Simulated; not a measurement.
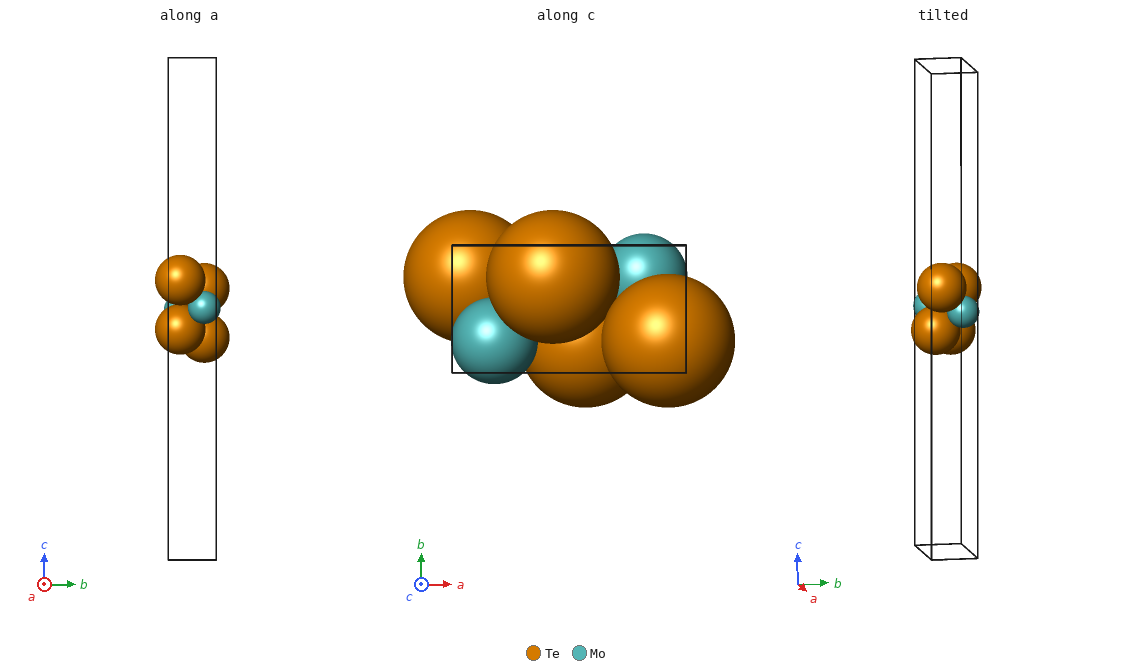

The image is a space-filling drawing of a crystal, viewed along the a axis, along the c axis and slightly off an axis. The wireframe shows the simulation cell. Cell: a = 6.409 Å, b = 3.490 Å, c = 36.404 Å, α = 90.00°, β = 90.09°, γ = 90.00°.

- The solid is Te₂Mo.
- In the cell are 4 Te, 2 Mo, which makes 2 formula units.
- Te sits among three Mo in a trigonal pyramidal arrangement at about 2.7 to 2.9 Å. The coordination shell of Mo holds six Te at about 2.7 to 2.9 Å. Not all metal-metal contacts are counted.

It goes back to a structure listed in the Materials Project. Earlier steps of the study may have refined or changed the cell and positions. It was set up as input for a calculation with the program.

Cost: the run behind this (6 atoms in its input) was stopped at its time limit after 11 min of wall time on one thread of Intel Xeon Platinum 8488C (Sapphire Rapids), with a peak memory of 1.3 GiB. The host was shared, and the program was a development build.
